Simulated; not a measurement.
# Phonons of IrO2 (P4_2/mnm) against volume, part 2 of 3

Aim: how do the optical modes of IrO2 (P4_2/mnm) move with volume?

DFT PBEsol, scalar-relativistic, plane waves, PAW; PAW set soft_1.

So far. Step 3 (Tight relaxation): The largest force component left is 0.16 meV/Å and the pressure is -0.003 GPa, within the tolerances set. The cell now holds 10.51 Å³/atom.

**4. Modes at rest**

The force constants come from the linear response of the density to a displacement.

The modes at rest are the reference of the series.

input.yaml reads:

```yaml
crystal:
  lattice:
    - [4.4713233444, 0.0, 0.0]
    - [0.0, 4.4713233444, 0.0]
    - [0.0, 0.0, 3.1537398046]
  atoms:
    - { symbol: O, position: [0.3087991355, 0.3087991355, 0.0] }
    - { symbol: O, position: [0.1912008645, 0.8087991355, 0.5] }
    - { symbol: O, position: [0.6912008645, 0.6912008645, 0.0] }
    - { symbol: O, position: [0.8087991355, 0.1912008645, 0.5] }
    - { symbol: Ir, position: [0.0, 0.0, 0.0] }
    - { symbol: Ir, position: [0.5, 0.5, 0.5] }
kpoints:
  mp_grid: { grid: [8, 8, 12] }
hamiltonian:
  xc: pbesol
  pseudopotentials: { kind: paw, paw: { folder: soft_1 }, xc_functional: pbe }
scf:
  occupations: { method: methfessel_paxton, width: 0.2 }
output:
  eigenvalues: true
phonons:
  method: dfpt
```

Run with:

```console
$ dft run input.yaml --threads 4 --pin off --max-ram 16384MiB --backend cpu --events-out ev --progress --plain --runs-dir out
```

Numbers of over 12 decimals in the logs are rounded to 6 here.

Output:

```text
zone centre: on kpoints.mp_grid the ground state, and the responses unless they are solved on pairs of k-points, stand on 238 of the mesh's 768 k-points, reduced under 2 symmetry operations, with k and −k counted as one. Each operation leaves every solved displacement unchanged or reverses it
[...]
Crystal: 6 atoms, lattice volume = 63.052 Å³
Basis set: ecut = 420 eV, 1243 PW (Γ), exchange–correlation on 60×60×48 points (8 copies of the dense FFT grid, shifted against one another)
Bands: 35, of which v1, the nominal top of the filled ones, is band 29 counted from 1 (28 counted from 0)
Symmetry: 16 space group operations
k-points: 238 of 768 (irreducible under 2 space group operations, time reversal used)
[...]
SCF iter   1: F=—  HF=-25839.627908 eV  |F-HF|=—  |Δ(HF+E_count)|=         —  Δρ=9.31e-2  dr2=2.06e0  ethr=3.10e-3  ⟨swp⟩=5.1  Hψ=31058  notcnv=0
[...]
SCF iter  11: F=-25839.340022 eV  HF=-25839.340022 eV  |F-HF|=1.46e-11  |Δ(HF+E_count)|=  3.64e-12  S|Δr|=    0.00e0  Δρ=4.59e-8  dr2=8.76e-13  ethr=1.00e-12  ⟨swp⟩=10.2  Hψ=39370  notcnv=0
SCF 1 converged in 11 iterations: F = -25839.340022 eV  dr2 = 8.76e-13
[...]
DFPT response loops at Γ: preconditioner auto → Kerker (q_TF=auto, 2.691 Å⁻¹) (partly filled bands, converged f_vac=0.024); β = 1.00, the filter's whole step (`scf.mixing.beta` (0.50) is not read by the response loops under this deck's `scf.mixing.preconditioner`; to damp them name `kerker` or `kerker_dos`, under which they read `scf.mixing.beta`, and type it under 1.00, their step now; both keys bind the ground state too); Broyden in place of MSR1
SCF converged after 11 iterations
[...]
Free energy (F): -25839.340022 eV
[...]
Internal energy: -25839.343999 eV  (E = F + TS)
E sigma→0 (E₀):  -25839.341016 eV
Entropy (-TS):   0.003977 eV (0.663 meV/atom)
Fermi energy:    14.668935 eV
[...]
--- Band table (eV; the first three rows and the last of 238) ---
  k-point 0: bands = [... 25 lower, 12.1772, 12.2659, 12.2727, 12.4293, 15.5042, 15.9612, 18.8366, 18.9341, ... 2 higher]
  k-point 1: bands = [... 25 lower, 12.3320, 12.5143, 12.6747, 12.6747, 15.6735, 15.8871, 18.7252, 18.7252, ... 2 higher]
  k-point 2: bands = [... 25 lower, 12.6309, 12.7484, 13.3382, 13.3382, 15.6718, 16.1088, 18.2558, 18.2558, ... 2 higher]
  k-point 237: bands = [... 25 lower, 12.7970, 13.3925, 13.3925, 14.1715, 14.1715, 16.9429, 16.9429, 17.9684, ... 2 higher]
--- Phonons (Γ-DFPT): 4 representative perturbations + reference, on 238 of 768 k-points (Σ response iterations 14) ---
  k mesh reduced under 2 symmetry operations, with k and −k counted as one. Each operation leaves every solved displacement unchanged or reverses it
  ASR residual: 3.850e-5 → 0.000e0 eV/Å²; symmetrization residual: 3.259e-6 eV/Å²
  ASR residual per site (eV/Å²): 3.85e-5 3.85e-5 3.85e-5 3.85e-5 2.08e-5 2.08e-5
  Γ frequencies (cm⁻¹): 0.00 0.00 0.00 179.01 183.23 235.80 235.80 371.87 373.43 373.43 570.60 570.60 696.76 712.79 736.09 747.68 749.83 749.83
  non-analytic LO–TO correction: not included (Born effective charges unavailable; polar crystals: no LO–TO splitting at Γ)
```

It took 68 s on 4 threads of Intel Xeon Platinum 8259CL at 2.50GHz (Skylake/Cascade Lake), shared host; peak memory 1.7 GiB.

Reading the cycles: dr2 is the Hartree energy of the density residual (eV), the measure of convergence; HF is the Harris–Foulkes estimate of the energy, which meets the free energy F at convergence.

This step gave:

* sum-rule residual before enforcement: 3.85e-5 eV/Å²
* point group: 4/mmm
* highest optical mode at the zone centre (no LO-TO term): 749.8 cm⁻¹
* lowest optical zone-centre mode: 179.0 cm⁻¹

Patterns of degenerate modes are one choice out of their space. The modes at Γ (shares of kinetic energy by element, %):

```
mode  frequency (cm⁻¹)  symmetry  O %  Ir %
   1               0.0  acoustic   14    86
   2               0.0  acoustic   14    86
   3               0.0  acoustic   14    86
   4             179.0       B1g  100     0
   5             183.2       B1u    3    97
   6             235.8        Eu    3    97
   7             235.8        Eu    3    97
   8             371.9       A2g  100     0
   9             373.4        Eu   90    10
  10             373.4        Eu   90    10
  11             570.6        Eg  100     0
  12             570.6        Eg  100     0
  13             696.8       A2u   86    14
  14             712.8       B1u   97     3
  15             736.1       B2g  100     0
  16             747.7       A1g  100     0
  17             749.8        Eu   93     7
  18             749.8        Eu   93     7
```

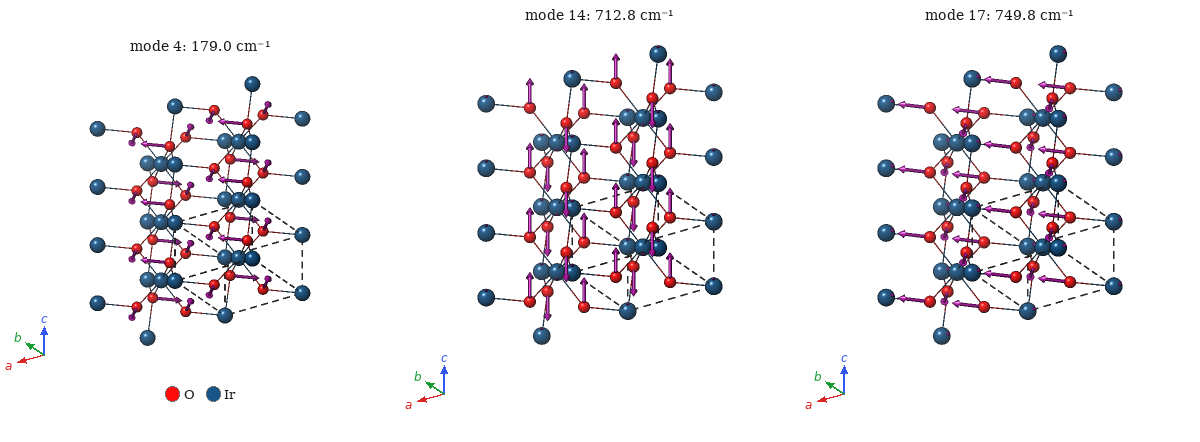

Displacement patterns of modes 4, 14 and 17 at Γ; arrows are exaggerated. 2×1×3 cells are drawn. Some periodic images of atoms are drawn too.

Before it was imposed, the acoustic sum rule was missed by 3.8e-5 eV/Å². Small misses are needed for a sound result but don't prove that mesh and cutoff are converged. The lowest optical mode is real, 179 cm⁻¹.

**5. Relaxation of a member: 1.06 times the volume at rest**

The cell is set to 1.06 times the volume at rest, and shape and atoms relax at that volume.

input.yaml, the sections that differ from step 4:

```yaml
crystal:
  lattice:
    - [4.5735406004, 0.0, 0.0]
    - [0.0, 4.5735406004, 0.0]
    - [0.0, 0.0, 3.1952055464]
  atoms:
    - { symbol: O, position: [0.3084688868, 0.3084688868, 0.0] }
    - { symbol: O, position: [0.1915311132, 0.8084688868, 0.5] }
    - { symbol: O, position: [0.6915311132, 0.6915311132, 0.0] }
    - { symbol: O, position: [0.8084688868, 0.1915311132, 0.5] }
    - { symbol: Ir, position: [0.0, 0.0, 0.0] }
    - { symbol: Ir, position: [0.5, 0.5, 0.5] }
output:
  forces: true
  stress: true
  eigenvalues: true
relax:
  adjacent_minimum: "off"
  f_tol: 0.001
  max_steps: 60
  cell: { stress_tol: 0.01, fix: [volume] }
# kpoints, hamiltonian, scf: as in step 4
# phonons: removed
```

Output:

```text
[...]
Crystal: 6 atoms, lattice volume = 66.835 Å³
Basis set: ecut = 420 eV, 1307 PW (Γ), exchange–correlation on 64×64×48 points (8 copies of the dense FFT grid, shifted against one another)
Bands: 35, of which v1, the nominal top of the filled ones, is band 29 counted from 1 (28 counted from 0)
Symmetry: 16 space group operations
[...]
k-points: 105 of 768
[...]
cell:  # Å, volume = 66.8350 Å³
    - [4.580442, 0, 0]
    - [0, 4.580442, 0]
    - [0, 0, 3.185584]
  atoms:
    - { symbol: O, position: [0.308396, 0.308396, 0] }
    - { symbol: O, position: [0.191604, 0.808396, 0.5] }
    - { symbol: O, position: [0.691604, 0.691604, 0] }
    - { symbol: O, position: [0.808396, 0.191604, 0.5] }
    - { symbol: Ir, position: [0, 0, 0] }
    - { symbol: Ir, position: [0.5, 0.5, 0.5] }
[key lines of the parts left out:]
SCF converged after 5 iterations
Free energy (F): -25839.155341 eV
Fermi energy:    13.358290 eV
P = ⅓ Tr σ = -14.7967 GPa (-147.967 kbar)
```

Elapsed: 24 s, on 4 threads; peak memory 0.57 GiB; 91 s of CPU time.

The steps of the relaxation:

```
step  energy less that of the first step (eV)  largest force component (eV/Å)  pressure (GPa)  volume (Å³)
   1                                   0.0000                          0.0261          -15.05        66.84
   2                                  -0.0008                          0.0240          -14.78        66.83
   3                                  -0.0010                          0.0093          -14.82        66.83
   4                                  -0.0010                          0.0009          -14.81        66.83
   5                                  -0.0010                          0.0000          -14.81        66.83
  6*                                  -0.0011                          0.0000          -14.81        66.83
   7                                  -0.0011                          0.0000          -14.80        66.83
  8*                                  -0.0011                          0.0000          -14.80        66.83
```

Relaxation steps marked * repeat the geometry before them on a plane-wave basis chosen anew for their cell, so energy and pressure can jump there.

The run keeps the 16 symmetry operations that it works with, so distortions that break them were not tested.

```
conventional cell, symmetrised  before  after  change
                         a (Å)   4.574  4.580  +0.2 %
                         b (Å)   4.574  4.580  +0.2 %
                         c (Å)   3.195  3.186  -0.3 %
              volume (Å³/atom)   11.14  11.14  -0.0 %
```

The relaxed structure:

```xyz
6
Lattice="4.5804 0.0000 0.0000 0.0000 4.5804 0.0000 0.0000 0.0000 3.1856" Properties=species:S:1:pos:R:3 pbc="T T T"
O     1.4126    1.4126    0.0000
O     0.8776    3.7028    1.5928
O     3.1679    3.1679    0.0000
O     3.7028    0.8776    1.5928
Ir    0.0000    0.0000    0.0000
Ir    2.2902    2.2902    1.5928
```

This step gave:

```
pressure        : -14.80 GPa
volume per atom : 11.14 Å³
```

The largest force component left is 0.020 meV/Å, at a pressure of -14.80 GPa.

**6. Zone-centre modes of the member: 1.06 times the volume at rest**

The zone-centre modes follow for 1.06 times the volume at rest.

input.yaml, the sections that differ from step 5:

```yaml
crystal:
  lattice:
    - [4.5804423348, 0.0, 0.0]
    - [0.0, 4.5804423348, 0.0]
    - [0.0, 0.0, 3.1855838355]
  atoms:
    - { symbol: O, position: [0.3083963538, 0.3083963538, 0.0] }
    - { symbol: O, position: [0.1916036462, 0.8083963538, 0.5] }
    - { symbol: O, position: [0.6916036462, 0.6916036462, 0.0] }
    - { symbol: O, position: [0.8083963538, 0.1916036462, 0.5] }
    - { symbol: Ir, position: [0.0, 0.0, 0.0] }
    - { symbol: Ir, position: [0.5, 0.5, 0.5] }
output:
  eigenvalues: true
phonons:
  method: dfpt
# kpoints, hamiltonian, scf: as in step 5
# relax: removed
```

Output:

```text
[...]
Crystal: 6 atoms, lattice volume = 66.835 Å³
Basis set: ecut = 420 eV, 1307 PW (Γ), exchange–correlation on 64×64×48 points (8 copies of the dense FFT grid, shifted against one another)
Bands: 35, of which v1, the nominal top of the filled ones, is band 29 counted from 1 (28 counted from 0)
Symmetry: 16 space group operations
k-points: 238 of 768 (irreducible under 2 space group operations, time reversal used)
[...]
SCF iter   1: F=—  HF=-25839.512008 eV  |F-HF|=—  |Δ(HF+E_count)|=         —  Δρ=9.42e-2  dr2=2.48e0  ethr=3.10e-3  ⟨swp⟩=5.1  Hψ=30773  notcnv=0
[...]
SCF iter  11: F=-25839.155341 eV  HF=-25839.155341 eV  |F-HF|=3.64e-12  |Δ(HF+E_count)|=  2.18e-11  S|Δr|=    0.00e0  Δρ=4.63e-8  dr2=9.85e-13  ethr=1.00e-12  ⟨swp⟩=9.2  Hψ=38464  notcnv=0
SCF 1 converged in 11 iterations: F = -25839.155341 eV  dr2 = 9.85e-13
[...]
SCF converged after 11 iterations
[...]
Free energy (F): -25839.155341 eV
[...]
Internal energy: -25839.159002 eV  (E = F + TS)
E sigma→0 (E₀):  -25839.156256 eV
Entropy (-TS):   0.003662 eV (0.610 meV/atom)
Fermi energy:    13.358290 eV
[...]
--- Band table (eV; the first three rows and the last of 238) ---
  k-point 0: bands = [... 25 lower, 11.0573, 11.0573, 11.2156, 11.2602, 13.9015, 14.5220, 17.1452, 17.3025, ... 2 higher]
  k-point 1: bands = [... 25 lower, 11.1695, 11.2986, 11.5283, 11.5283, 14.0722, 14.4529, 17.1117, 17.1117, ... 2 higher]
  k-point 2: bands = [... 25 lower, 11.4154, 11.5593, 12.1450, 12.1450, 14.2528, 14.5034, 16.6783, 16.6783, ... 2 higher]
  k-point 237: bands = [... 25 lower, 11.6818, 12.1686, 12.1686, 12.9099, 12.9099, 15.4848, 15.4848, 16.3059, ... 2 higher]
[...]
ASR residual: 2.529e-5 → 0.000e0 eV/Å²; symmetrization residual: 3.010e-6 eV/Å²
  ASR residual per site (eV/Å²): 2.53e-5 2.53e-5 2.53e-5 2.53e-5 2.06e-5 2.06e-5
[...]
```

Run time: 66 s. Hardware: 4 threads; peak memory 1.9 GiB; 4.1 min of CPU time.

Numbers from this step:

```
sum-rule residual before enforcement                    : 2.53e-5 eV/Å²
highest optical mode at the zone centre (no LO-TO term) : 666.7 cm⁻¹
lowest optical zone-centre mode                         : 170.3 cm⁻¹
```

Patterns of degenerate modes are one choice out of their space. The modes at Γ (shares of kinetic energy by element, %):

```
mode  frequency (cm⁻¹)  symmetry  O %  Ir %
   1               0.0  acoustic   14    86
   2               0.0  acoustic   14    86
   3               0.0  acoustic   14    86
   4             170.3       B1u    2    98
   5             207.0       B1g  100     0
   6             212.5        Eu    2    98
   7             212.5        Eu    2    98
   8             360.2        Eu   91     9
   9             360.2        Eu   91     9
  10             368.4       A2g  100     0
  11             514.6        Eg  100     0
  12             514.6        Eg  100     0
  13             642.7       A2u   86    14
  14             649.2       B2g  100     0
  15             656.1       A1g  100     0
  16             660.6       B1u   98     2
  17             666.7        Eu   93     7
  18             666.7        Eu   93     7
```

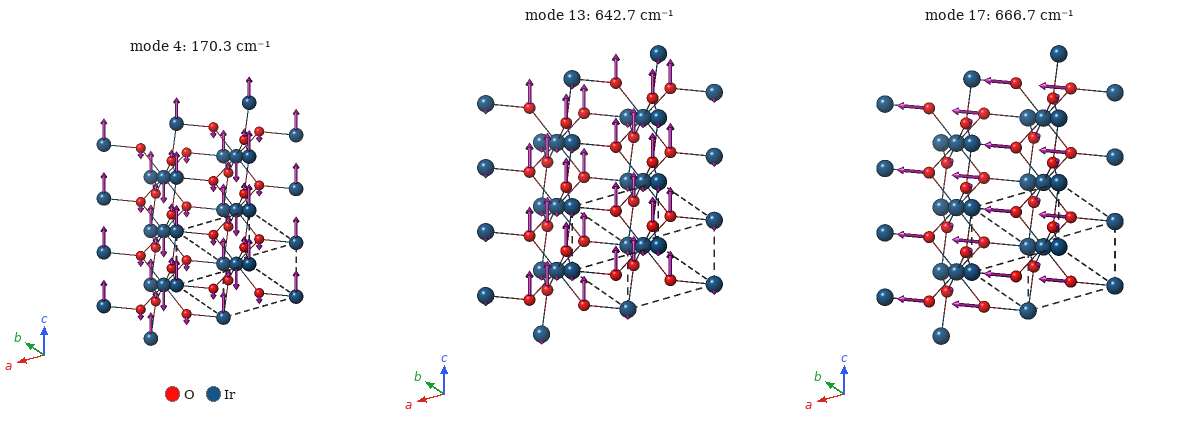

Displacement patterns of modes 4, 13 and 17 at Γ; arrows are exaggerated. 2×1×3 cells are drawn. Some periodic images of atoms are drawn too.

The lowest optical mode is real, 170 cm⁻¹, and the highest lies at 666.7 cm⁻¹.

For the highest optical mode at the zone centre (no LO-TO term), step 4 gave 750 cm⁻¹; this run, with volume ratio 1.06, gives 667 cm⁻¹ (-11 %).

**7. A member of the series: 0.9 times the volume at rest**

The cell is set to 0.9 times the volume at rest, and shape and atoms relax at that volume.

input.yaml, the sections that differ from step 6:

```yaml
crystal:
  lattice:
    - [4.2858455057, 0.0, 0.0]
    - [0.0, 4.2858455057, 0.0]
    - [0.0, 0.0, 3.0893527479]
  atoms:
    - { symbol: O, position: [0.3101704325, 0.3101704325, 0.0] }
    - { symbol: O, position: [0.1898295675, 0.8101704325, 0.5] }
    - { symbol: O, position: [0.6898295675, 0.6898295675, 0.0] }
    - { symbol: O, position: [0.8101704325, 0.1898295675, 0.5] }
    - { symbol: Ir, position: [0.0, 0.0, 0.0] }
    - { symbol: Ir, position: [0.5, 0.5, 0.5] }
output:
  forces: true
  stress: true
  eigenvalues: true
relax:
  adjacent_minimum: "off"
  f_tol: 0.001
  max_steps: 60
  cell: { stress_tol: 0.01, fix: [volume] }
# kpoints, hamiltonian, scf: as in step 6
# phonons: removed
```

Output:

```text
[...]
Crystal: 6 atoms, lattice volume = 56.747 Å³
Basis set: ecut = 420 eV, 1091 PW (Γ), exchange–correlation on 60×60×48 points (8 copies of the dense FFT grid, shifted against one another)
Bands: 35, of which v1, the nominal top of the filled ones, is band 29 counted from 1 (28 counted from 0)
Symmetry: 16 space group operations
[...]
k-points: 105 of 768
[...]
cell:  # Å, volume = 56.7467 Å³
    - [4.277122, 0.0, 0.0]
    - [0.0, 4.277122, 0.0]
    - [0.0, 0.0, 3.101967]
  atoms:
    - { symbol: O, position: [0.310651, 0.310651, 0.0] }
    - { symbol: O, position: [0.189349, 0.810651, 0.5] }
    - { symbol: O, position: [0.689349, 0.689349, 0.0] }
    - { symbol: O, position: [0.810651, 0.189349, 0.5] }
    - { symbol: Ir, position: [0, 0, 0.0] }
    - { symbol: Ir, position: [0.5, 0.5, 0.5] }
[key lines of the parts left out:]
SCF converged after 6 iterations
Free energy (F): -25838.642584 eV
Fermi energy:    17.219476 eV
P = ⅓ Tr σ = 39.0530 GPa (390.530 kbar)
```

The job ended after 10 s (4 threads; peak memory 0.54 GiB).

The steps of the relaxation:

```
step  energy less that of the first step (eV)  largest force component (eV/Å)  pressure (GPa)  volume (Å³)
   1                                   0.0000                          0.0109           39.58        56.75
   2                                  -0.0020                          0.0008           39.05        56.75
   3                                  -0.0020                          0.0001           39.05        56.75
  4*                                  -0.0020                          0.0001           39.05        56.75
```

Relaxation steps marked * repeat the geometry before them on a plane-wave basis chosen anew for their cell, so energy and pressure can jump there.

Forces are held to the 16 operations that the run works with; a distortion that breaks them can't arise in this run.

```
conventional cell, symmetrised  before  after  change
                         a (Å)   4.286  4.277  -0.2 %
                         b (Å)   4.286  4.277  -0.2 %
                         c (Å)   3.089  3.102  +0.4 %
              volume (Å³/atom)    9.46   9.46  +0.0 %
```

Final coordinates:

```xyz
6
Lattice="4.2771 0.0000 0.0000 0.0000 4.2771 0.0000 0.0000 0.0000 3.1020" Properties=species:S:1:pos:R:3 pbc="T T T"
O     1.3287    1.3287    0.0000
O     0.8099    3.4673    1.5510
O     2.9484    2.9484    0.0000
O     3.4673    0.8099    1.5510
Ir    0.0000    0.0000    0.0000
Ir    2.1386    2.1386    1.5510
```

Numbers from this step:

| Quantity | Value |
| --- | --- |
| pressure | 39.05 GPa |
| volume per atom | 9.458 Å³ |

The largest force component left is 0.076 meV/Å, at a pressure of 39.05 GPa.

[end of part 2 of 3]

[Logs are printed without paths, hosts, clocks, repeated set-up lines and the standing remarks that a program may print on its own settings, such as how far it seeks lower states.]

[Hosts, paths, dates, database ids (printed as entryN), source tags and the programs' standing remarks are cut or masked in the printed files.]
